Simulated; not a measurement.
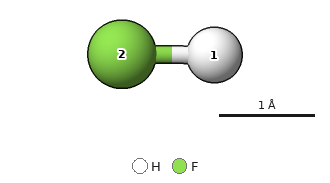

Fig. 1: The starting structure (ball-and-stick view, seen on its broad side; atoms are numbered from 1 in the order of the input). Bond lengths as drawn: F–H 0.98 Å.

# HF: geometry relaxation

- system: HF
- method: RKS PBE0-D4/def2-TZVP

Figures and captions count atoms from 1; the log counts them from 0 in places.

Input file
```yaml
crystal:
  periodic: [false, false, false]
  atoms:
    - {symbol: H, position_ang: [0.778407, -1.945239, 0.331014]}
    - {symbol: F, position_ang: [0.880382, -1.855544, 1.296858]}
basis:
  gaussian: {orbitals: def2-TZVP}
hamiltonian: {xc: pbe0, dispersion: d4}
relax: {f_tol: 0.005, max_steps: 200}
```

Machine: 4 threads of Arm Neoverse V2, 23 GiB of memory available, shared host.

Launched with:
```bash
dft run in.yaml --threads 4 --pin off --events-out ev --progress --plain --max-ram 9574MiB
```

The program's output
```
Functional definition: PBE0
  name "PBE0"
  cite "Adamo & Barone, J. Chem. Phys. 110, 6158 (1999) doi:10.1063/1.478522"
  cite "Perdew, Burke & Ernzerhof, Phys. Rev. Lett. 77, 3865 (1996) doi:10.1103/PhysRevLett.77.3865"
  parent pbe
  parameter a = 0.25
  parameter kappa = 0.804
  parameter beta = 0.06672455060314922
  exchange = (1 - a)*pbe_x(kappa = kappa, mu = beta*pi^2/3) + a*exact_x
  correlation = pbe_c(beta = beta)
200 factors; their error is unknown
mean field evaluation 1: about -2730.3207 eV, gradient 3.1e1 eV
mean field evaluation 2: about -2728.8163 eV, gradient 4.7e1 eV
mean field evaluation 4: about -2731.7077 eV, gradient 1.6e-1 eV
mean field evaluation 8: about -2731.7202 eV, gradient 1.5e-3 eV
mean field -2731.72023613 eV, -100.3888670514 hartree, gradient 7.0e-6 eV, S^2 0.000000; 0 other end points of the search recorded, 0 dependent functions left out
the calculation of the forces begins
reference -2731.72024527 eV, -100.3888673873 hartree; 5, 5 occupied and 32, 32 virtual orbitals, 200 factors
relax step   1: F+E_penalty+E_count = -2731.72176752 eV  Δ(F+E_penalty+E_count) = +0.000e0 eV  max|allowed force component| = 2.732e0 eV/Å  Δτ_max = 0.0000 Å  (21 SCF iters, accepted)
these checks for a lower state are left out or cut short: starts, cluster_reference, orbital_swaps, neighbouring_geometries, increment
200 factors; their error is unknown
mean field evaluation 16: about -2731.7967 eV, gradient 1.8e-1 eV
mean field -2731.79669830 eV, -100.3916769841 hartree, gradient 2.5e-5 eV, S^2 0.000000; 0 other end points of the search recorded, 0 dependent functions left out
the calculation of the forces begins
reference -2731.79670693 eV, -100.3916773012 hartree; 5, 5 occupied and 32, 32 virtual orbitals, 200 factors
relax step   2: F+E_penalty+E_count = -2731.79821586 eV  Δ(F+E_penalty+E_count) = -7.645e-2 eV  max|allowed force component| = 7.475e-1 eV/Å  Δτ_max = 0.0211 Å  (24 SCF iters, accepted)
these checks for a lower state are left out or cut short: starts, cluster_reference, orbital_swaps, neighbouring_geometries, increment
200 factors; their error is unknown
mean field -2731.80157680 eV, -100.3918562659 hartree, gradient 2.5e-5 eV, S^2 0.000000; 0 other end points of the search recorded, 0 dependent functions left out
the calculation of the forces begins
reference -2731.80158521 eV, -100.3918565748 hartree; 5, 5 occupied and 32, 32 virtual orbitals, 200 factors
relax step   3: F+E_penalty+E_count = -2731.80308943 eV  Δ(F+E_penalty+E_count) = -4.874e-3 eV  max|allowed force component| = 1.220e-1 eV/Å  Δτ_max = 0.0075 Å  (25 SCF iters, accepted)
these checks for a lower state are left out or cut short: starts, cluster_reference, orbital_swaps, neighbouring_geometries, increment
200 factors; their error is unknown
mean field evaluation 32: about -2731.8015 eV, gradient 1.9e-1 eV
mean field -2731.80157420 eV, -100.3918561701 hartree, gradient 2.5e-5 eV, S^2 0.000000; 0 other end points of the search recorded, 0 dependent functions left out
the calculation of the forces begins
reference -2731.80158266 eV, -100.3918564813 hartree; 5, 5 occupied and 32, 32 virtual orbitals, 200 factors
relax step   4: F+E_penalty+E_count = -2731.80308816 eV  Δ(F+E_penalty+E_count) = +1.277e-6 eV  max|allowed force component| = 1.214e-1 eV/Å  Δτ_max = 0.0020 Å  (25 SCF iters, rejected (line search))
these checks for a lower state are left out or cut short: starts, cluster_reference, orbital_swaps, neighbouring_geometries, increment
200 factors; their error is unknown
mean field -2731.80169997 eV, -100.3918607920 hartree, gradient 2.5e-5 eV, S^2 0.000000; 0 other end points of the search recorded, 0 dependent functions left out
the calculation of the forces begins
reference -2731.80170840 eV, -100.3918611021 hartree; 5, 5 occupied and 32, 32 virtual orbitals, 200 factors
relax step   5: F+E_penalty+E_count = -2731.80321326 eV  Δ(F+E_penalty+E_count) = -1.238e-4 eV  max|allowed force component| = 2.438e-4 eV/Å  Δτ_max = 0.0010 Å  (25 SCF iters, accepted)
200 factors; their error is unknown
mean field evaluation 64: about -2731.8017 eV, gradient 6.9e-6 eV
```

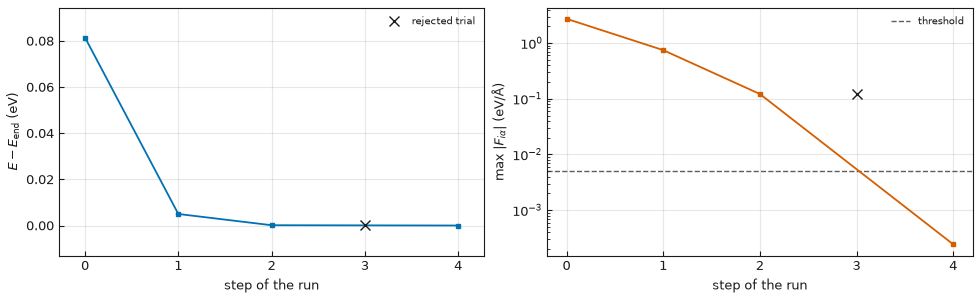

Fig. 2: Progress of the relaxation, step by step (the first geometry is step 0 here and step 1 in the log).

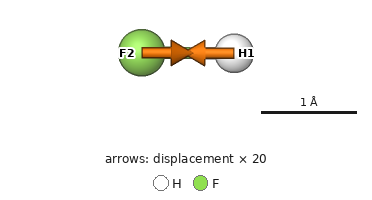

Fig. 3: The starting structure with the displacements as orange arrows, magnified 20 times (ball-and-stick view, seen on its broad side). The two geometries are laid on each other by the best rigid fit. The largest moves after the best rigid fit, 0.028 Å, are those of H1 and F2. Largest moves by element: H 0.028 Å, F 0.028 Å. Among the contacts that change: H1–F2 0.975 → 0.920 Å. After 4 geometry steps the energy has fallen by 0.081 eV. Largest force component: 2.7 eV/Å at the start, 0.00024 eV/Å at the end. The line search rejected the trial step at point 3 (counted from 0) and went back. (Atoms are counted from 1 in the order of the input.)

```
mean field -2731.80169997 eV, -100.3918607920 hartree, gradient 2.5e-5 eV, S^2 0.000000; 1 other end points of the search recorded, 0 dependent functions left out
the calculation of the forces begins
reference -2731.80170840 eV, -100.3918611021 hartree; 5, 5 occupied and 32, 32 virtual orbitals, 200 factors
Total energy: -2731.80322170 eV, -100.3919167147 hartree
Atom 0 at     0.781297    -1.942697     0.358389 Å, force     0.000026     0.000023     0.000244 eV/Å
Atom 1 at     0.877492    -1.858086     1.269483 Å, force    -0.000026    -0.000023    -0.000244 eV/Å
Dipole moment:    -0.041907    -0.036861    -0.396921 e Å
```

Trajectory as extended XYZ (Å, eV, eV/Å), 5 frames, from step=1 to step=5
```
2
Properties=species:S:1:pos:R:3:forces:R:3 step=1 energy=-2731.72177
H     0.7784   -1.9452    0.3310    0.2884   0.2537   2.7315
F     0.8804   -1.8555    1.2969   -0.2884  -0.2537  -2.7315
2
Properties=species:S:1:pos:R:3:forces:R:3 step=2 energy=-2731.79822
H     0.7806   -1.9433    0.3519    0.0789   0.0694   0.7475
F     0.8782   -1.8575    1.2759   -0.0789  -0.0694  -0.7475
2
Properties=species:S:1:pos:R:3:forces:R:3 step=3 energy=-2731.80309
H     0.7814   -1.9426    0.3594   -0.0129  -0.0113  -0.1220
F     0.8774   -1.8582    1.2685    0.0129   0.0113   0.1220
2
Properties=species:S:1:pos:R:3:forces:R:3 step=4 energy=-2731.80309 accepted=F
H     0.7812   -1.9428    0.3574    0.0128   0.0113   0.1214
F     0.8776   -1.8580    1.2705   -0.0128  -0.0113  -0.1214
2
Properties=species:S:1:pos:R:3:forces:R:3 step=5 energy=-2731.80321
H     0.7813   -1.9427    0.3584    0.0000   0.0000   0.0002
F     0.8775   -1.8581    1.2695    0.0000   0.0000  -0.0002
```

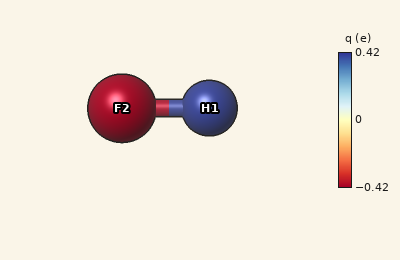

Fig. 4: Mulliken charges, as the colour of each atom (ball-and-stick view, seen at a tilt; atoms are numbered from 1 in the order of the input). By element: H +0.40 and F −0.40 e.

Key numbers

```tsv
quantity	value
outcome	converged
total energy	−2731.8032 eV
mean-field energy	−2731.8017 eV
dispersion energy	−0.0015 eV
SCF solution under orbital rotations	stable
largest force (length of the vector) at the end	under 0.001 eV/Å
dipole moment	1.93 D
wall time	0.55 s (CPU time 1.4 s)
peak memory	0.55 GiB
```
